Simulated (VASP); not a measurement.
# How the atoms sit in Gd

Gd (space group Fm3̄m, No. 225); a = 5.022 Å. This is the relaxed structure, by rev-vdW-DF2+U in VASP.

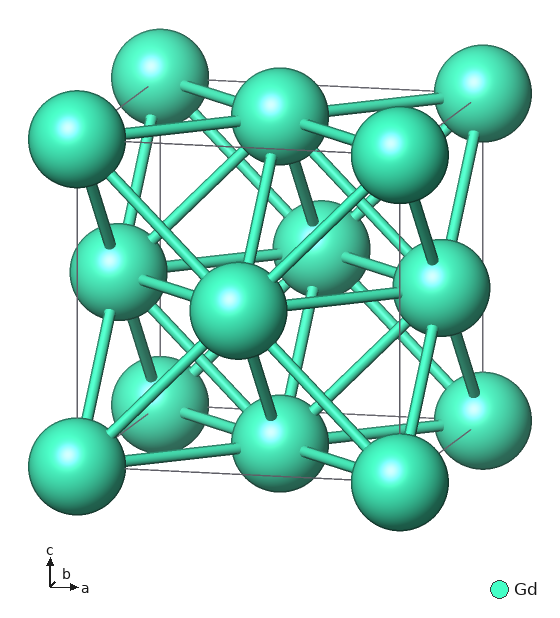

An atom on a face belongs half to this cell, one on an edge a quarter and one at a corner an eighth, since the neighbouring cells share it. That gives:

| element | place | drawn | share of each | atoms |
| --- | --- | --- | --- | --- |
| Gd | at a corner | 8 | 1/8 | 1 |
| Gd | on a face | 6 | 1/2 | 3 |

So the cell holds 4 Gd.

Its volume is 126.65 Å³ and the atoms in it weigh 629.00 u, so the density is 629.00 × 1.6605 / 126.65 = 8.25 g/cm³.

This is not the usual form of Gd, which has the space group P6₃/mmc.

The run (VASP, cell relaxation, rev-vdW-DF2+U, spin-polarised, Gd, 1 atom, k-mesh 8×8×8, cutoff 450 eV) took 2.8 min on 4 MPI ranks of AMD EPYC 7R43 (Zen 3), shared host.
